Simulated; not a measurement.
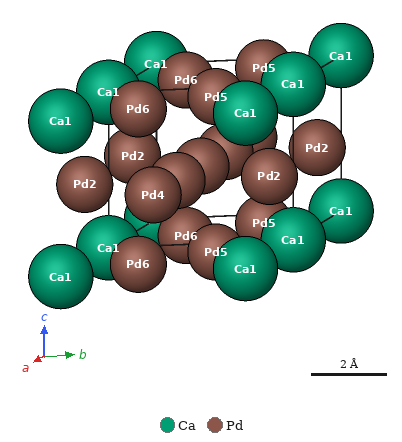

**Figure 1.** The structure (spheres-only view of the cell of the calculation, repeated 2 × 1 × 1, seen slightly off an axis; atoms are numbered from 1 in the order of the input).

## Single-point calculation, with input and output: CaPd$_{5}$

System: CaPd$_{5}$ (P6/mmm, 6 atoms in the cell).
Method: DFT PBE, scalar-relativistic, plane waves, PAW, no spin polarisation.

The structure derives from an entry of the Crystallography Open Database. Figures and captions count atoms from 1; the log counts them from 0 in places.

**Output**
```
Engine: dft, aarch64-unknown-linux-gnu
Pseudopotentials: kind: paw
Pseudopotential: Ca, paw, valence charge 10, recommended cutoff 420 eV (normal), Ca.paw
Pseudopotential: Pd, paw, valence charge 18, recommended cutoff 420 eV (normal), Pd.paw
Functional definition: PBE
  parameter kappa = 0.804
  parameter beta = 0.06672455060314922
  exchange = pbe_x(kappa = kappa, mu = beta*pi^2/3)
  correlation = pbe_c(beta = beta)
Crystal: 6 atoms, lattice volume = 96.909 Å³
Basis set: ecut = 420 eV, 1881 PW (Γ), exchange–correlation on 72×72×60 points (8 copies of the dense FFT grid, shifted against one another)
Bands: 60, of which v1, the nominal top of the filled ones, is band 50 counted from 1 (49 counted from 0)
Symmetry: 24 space group operations
Space group: P6/mmm (ITA 191), of the structure as read, at distance tolerance 4.6e-5 Å
k-points: 60 of 648
Non-local potential: Ca, projectors of the file, l = 0: 3, l = 1: 2, l = 2: 2
Non-local potential: Pd, projectors of the file, l = 0: 2, l = 1: 2, l = 2: 2, l = 3: 1
PAW form: soft (Blöchl's): semilocal exchange-correlation on the pseudo side does not see the compensation charge
PAW one-centre angular grid: Ca, 110 points (default); XC on 64 Gauss nodes
PAW one-centre angular grid: Pd, 590 points (default); XC on 64 Gauss nodes
Initial density: superposition of atomic densities (neutral atoms: chi_scale 0, normalization atom), corrected by the library's trained network
Initial wavefunctions: pseudopotential atomic-orbital guess
Functional: x = pbe(κ = 0.804, μ = 0.2195149727645171), c = pbe(β = 0.06672455060314922)
SCF iter   1: F=—  HF=-36682.497602 eV  |F-HF|=—  |Δ(HF+E_count)|=         —  Δρ=6.79e-3  dr2=4.21e-2  ethr=1.77e-3  ⟨swp⟩=6.8  Hψ=14130  notcnv=0  defer=31
preconditioner: auto → LDOS  [metal: Δε(μ)=0.013 eV  Ē_g=8.769 eV  σ=0.050 eV  W_gap=0.14  n_scr=26 (ndim 8)  ℏωp=28.7 eV  f_vac=0.016  D(μ)=4.92/eV (n_scr^D=46)  β→1.0]
SCF iter   2: F=—  HF=-36682.507758 eV  |F-HF|=—  |Δ(HF+E_count)|=   1.02e-2  Δρ=8.04e-3  dr2=6.46e-2  ethr=4.21e-5  ⟨swp⟩=2.0  Hψ=7257  notcnv=0  defer=180
SCF iter   3: F=—  HF=-36682.493625 eV  |F-HF|=—  |Δ(HF+E_count)|=   1.41e-2  Δρ=1.14e-3  dr2=1.00e-3  ethr=4.21e-5  ⟨swp⟩=2.0  Hψ=5394  notcnv=0  defer=180
SCF iter   4: F=—  HF=-36682.493345 eV  |F-HF|=—  |Δ(HF+E_count)|=   2.80e-4  Δρ=4.70e-4  dr2=3.03e-4  ethr=1.00e-6  ⟨swp⟩=2.1  Hψ=6175  notcnv=0  defer=180
SCF iter   5: F=—  HF=-36682.493290 eV  |F-HF|=—  |Δ(HF+E_count)|=   5.54e-5  Δρ=1.99e-4  dr2=3.70e-5  ethr=3.03e-7  ⟨swp⟩=2.1  Hψ=4559  notcnv=0  defer=180
SCF iter   6: F=—  HF=-36682.493323 eV  |F-HF|=—  |Δ(HF+E_count)|=   3.38e-5  Δρ=3.50e-5  dr2=2.05e-6  ethr=3.70e-8  ⟨swp⟩=2.0  Hψ=4858  notcnv=0  defer=180
SCF iter   7: F=—  HF=-36682.493323 eV  |F-HF|=—  |Δ(HF+E_count)|=   3.29e-7  Δρ=1.81e-5  dr2=3.76e-7  ethr=2.05e-9  ⟨swp⟩=2.0  Hψ=4473  notcnv=0  defer=180
SCF iter   8: F=-36682.493323 eV  HF=-36682.493323 eV  |F-HF|=4.85e-9  |Δ(HF+E_count)|=   5.88e-8  Δρ=2.33e-6  dr2=6.28e-9  ethr=1.00e-10  ⟨swp⟩=9.1  Hψ=13643  notcnv=0
SCF 1 converged in 8 iterations: F = -36682.493323 eV  dr2 = 6.28e-9
  greatest PAW one-centre occupation: 0.999 electrons in one spin orbital (limit 2), on the Pd atom at site 5 (counted from 0), in its partial waves of l = 0
```

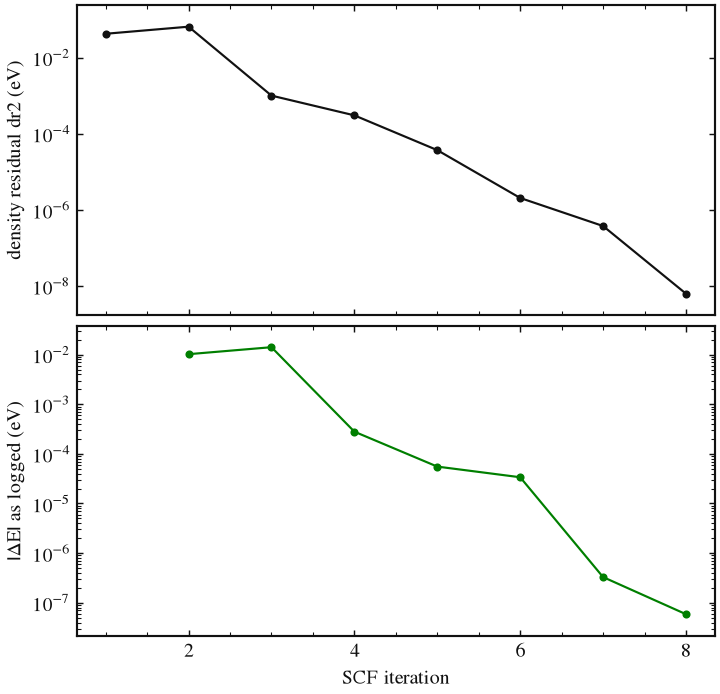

**Figure 2.** Convergence of the self-consistent field: density residual dr2 and size of the energy change against the SCF iteration. The residual falls almost steadily, with no more than small rises.

```
SCF converged after 8 iterations
Free energy (F): -36682.493323 eV
Harris-Foulkes:  -36682.493323 eV  (|F-HF|=4.85e-9)
Internal energy: -36682.487391 eV  (E = F + TS)
E sigma→0 (E₀):  -36682.490357 eV
Entropy (-TS):   -0.005932 eV (-0.989 meV/atom)
Fermi energy:    17.626200 eV
--- Per-component energies (eV) ---
  E_band       = -950.612910
  E_kinetic    = 2867.471819
  E_local      = -11751.523520  (includes V_loc(G=0)·N_el)
  E_nonlocal   = 1146.750635
  E_hartree    = 4871.278480
  E_xc         = -988.960709
  E_vxc        = -1240.531786  (∫ρ·V_xc dr)
  E_paw        = -19611.041285  (= ΣΔE_a)
  E_vpaw       = -1715.339698  (= ΣTr[D̂ρ^β])
  E_aug_tail   = 0.000958  (compensation charges beyond the density's cutoff)
  E_ewald      = -13216.463768
  E_smearing   = -0.005932  (= −TS)
  E_closure    = -0.000000  (closes the sum)
  Σ components = -36682.493323   (vs F -36682.493323, Δ=0.00e0)
--- Forces (eV/Å), atoms counted from 1 ---
  atom   1  Ca     0.00000000     0.00000000     0.00000000
  atom   2  Pd    -0.00000000    -0.00000000     0.00000000
  atom   3  Pd    -0.00000000     0.00000000     0.00000000
  atom   4  Pd     0.00000000     0.00000000     0.00000000
  atom   5  Pd     0.00000000    -0.00000000     0.00000000
  atom   6  Pd    -0.00000000     0.00000000     0.00000000
  max |Σ_I F_I| component: 9.25e-18 eV/Å
--- Stress (GPa, compression-positive) ---
       19.566461      -0.000000       0.000000
        0.000000      19.566461       0.000000
        0.000000       0.000000      26.045667
  P = ⅓ Tr σ = 21.7262 GPa (217.262 kbar)
--- Band table (eV; the first three rows and the last of 60) ---
  k-point 0: bands = ["-66.9165", "-66.8398", "-66.8398", "-66.6284", "-66.6279", "-33.1157", "-32.9487", "-32.7299", "-32.7299", "-32.5966", "-32.5966", "-32.5672", "-32.4015", "-32.4015", "-32.3311", "-32.3311", "-32.2909", "-32.2860", "-32.2398", "-32.2398", "-22.5781", "-3.6337", "-3.6337", "-3.6324", "10.1207", "11.5539", "12.6932", "12.6932", "12.7332", "12.8378", "12.8378", "13.3534", "13.5726", "13.5726", "14.3150", "14.4058", "14.4058", "14.9395", "14.9395", "15.3340", "15.5311", "15.5311", "16.1317", "16.2319", "16.2319", "16.5638", "16.5638", "17.9084", "17.9084", "18.0883", "19.7826", "20.2072", "20.6135", "20.6135", "21.0525", "21.0525", "21.3502", "22.7463", "22.7463", "25.9452"]
  k-point 1: bands = ["-66.9152", "-66.8398", "-66.8398", "-66.6293", "-66.6284", "-33.1338", "-32.9246", "-32.7269", "-32.7269", "-32.6147", "-32.6147", "-32.5480", "-32.4010", "-32.4010", "-32.3125", "-32.3125", "-32.3116", "-32.2909", "-32.2435", "-32.2435", "-22.5778", "-3.6386", "-3.6335", "-3.6335", "10.2606", "11.6723", "12.3279", "12.7886", "12.7886", "12.8160", "12.8160", "13.3731", "13.3731", "13.3884", "14.6507", "14.6507", "14.7290", "14.7290", "14.8686", "15.2024", "15.8217", "15.8217", "16.1219", "16.2428", "16.2428", "16.6496", "16.6496", "17.5829", "17.5829", "18.0885", "18.9367", "20.1829", "20.4947", "20.4947", "20.8903", "20.8903", "21.6820", "23.1530", "23.1530", "25.9608"]
  k-point 2: bands = ["-66.9118", "-66.8398", "-66.8398", "-66.6328", "-66.6284", "-33.1734", "-32.8559", "-32.7196", "-32.7196", "-32.6514", "-32.6514", "-32.5060", "-32.3997", "-32.3997", "-32.3836", "-32.2908", "-32.2748", "-32.2748", "-32.2526", "-32.2526", "-22.5771", "-3.6533", "-3.6332", "-3.6332", "10.6279", "11.7433", "12.0341", "12.6307", "12.6307", "13.0378", "13.0378", "13.3004", "13.3004", "13.4727", "14.5101", "14.5101", "14.8718", "14.8832", "14.8832", "15.8561", "16.0986", "16.2678", "16.2678", "16.2689", "16.2689", "16.8414", "16.8414", "16.9960", "16.9960", "17.3827", "18.0887", "20.0972", "20.1493", "20.1493", "20.5507", "20.5507", "22.1704", "24.0837", "24.0837", "26.0223"]
  k-point 59: bands = ["-66.8734", "-66.8734", "-66.8398", "-66.6331", "-66.6331", "-32.9641", "-32.9641", "-32.6949", "-32.6773", "-32.6773", "-32.6051", "-32.5035", "-32.4871", "-32.4871", "-32.3787", "-32.3787", "-32.2597", "-32.2509", "-32.2509", "-32.2368", "-22.5751", "-3.6706", "-3.6338", "-3.6338", "12.3366", "12.3366", "12.7679", "12.9624", "12.9624", "12.9741", "13.1892", "13.4725", "13.4725", "13.9334", "13.9334", "14.4269", "14.4269", "14.9811", "14.9811", "15.0773", "15.4277", "15.4792", "15.8981", "16.3400", "16.3400", "16.3604", "16.4207", "16.4207", "16.6754", "17.4481", "17.4481", "18.7166", "18.7166", "19.3925", "20.0106", "22.5780", "22.5780", "22.8793", "22.8793", "23.1983"]
--- Bader charges: 6 sites ---
  site symbol  charge [e]  shift [e]
     0     Ca      1.3922     0.0001
     1     Pd     -0.2588     0.0001
     2     Pd     -0.2588     0.0001
     3     Pd     -0.2588     0.0001
     4     Pd     -0.3079     0.0001
     5     Pd     -0.3079     0.0001
  estimated error of the sums over rays = 3.8e-4 e
```

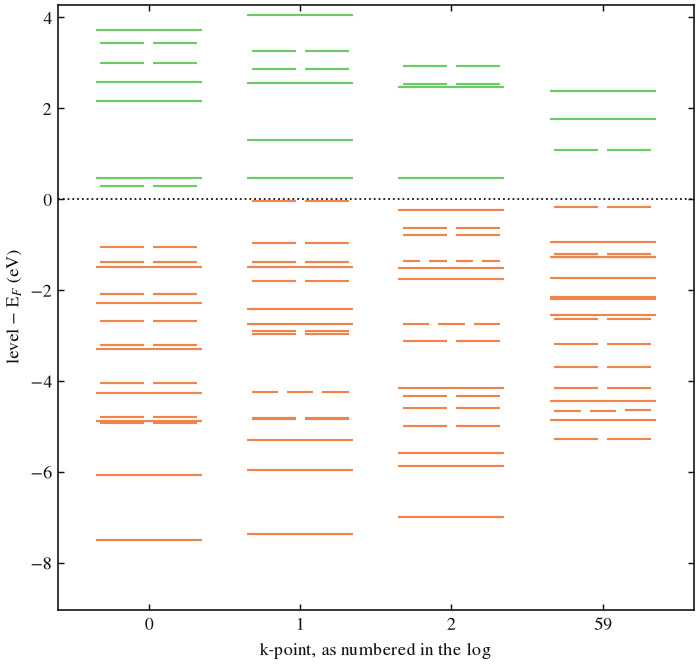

**Figure 3.** Kohn–Sham levels near the Fermi level (dotted) at the few k-points that the log prints; levels within 0.02 eV of each other stand side by side. The system is metallic on the full mesh.

This output came from the following input.

**Input file**
```yaml
crystal:
  lattice:
    - [5.147, 0.0, 0.0]
    - [-2.5735, 4.4574327533, 0.0]
    - [0.0, 0.0, 4.224]
  atoms:
    - { symbol: Ca, position: [0.0, 0.0, 0.0] }
    - { symbol: Pd, position: [0.5, 0.0, 0.5] }
    - { symbol: Pd, position: [0.5, 0.5, 0.5] }
    - { symbol: Pd, position: [0.0, 0.5, 0.5] }
    - { symbol: Pd, position: [0.3333333333, 0.6666666667, 0.0] }
    - { symbol: Pd, position: [0.6666666667, 0.3333333333, 0.0] }
basis:
  ecutwfc: 420
  fft_grid_basis: typed
kpoints:
  mp_grid: { grid: [9, 9, 8] }
hamiltonian:
  xc: pbe
  pseudopotentials: { kind: paw }
scf:
  occupations: { method: gaussian, width: 0.05 }
output:
  forces: true
  stress: true
  eigenvalues: true
  bader: true
  write_density: true
  volumetric_format: npy
  elf: true
```

Launched with:
```bash
dft run input.yaml --threads 2 --pin off --max-ram 4096MiB --backend cpu --events-out ev --progress --plain --runs-dir out
```

**Key numbers**

| quantity | value |
| --- | --- |
| outcome | converged |
| space group (tolerance 0.01 Å) | P6/mmm (191) |
| electrons treated | 100 |
| free energy | −36682.4933 eV |
| Fermi energy | 17.626 eV |
| gap on the k-point mesh | none (metallic) |
| pressure | 21.73 GPa |
| largest force (length of the vector) | under 0.001 eV/Å |
| hardware | 2 threads of Arm Neoverse N1, 98 GiB of memory available, shared host |
| wall time | 41 s (CPU time 80 s) |
| peak memory | 0.53 GiB |

**Notes**

The cell is under a pressure of 22 GPa at this level, so it is not at its equilibrium volume.
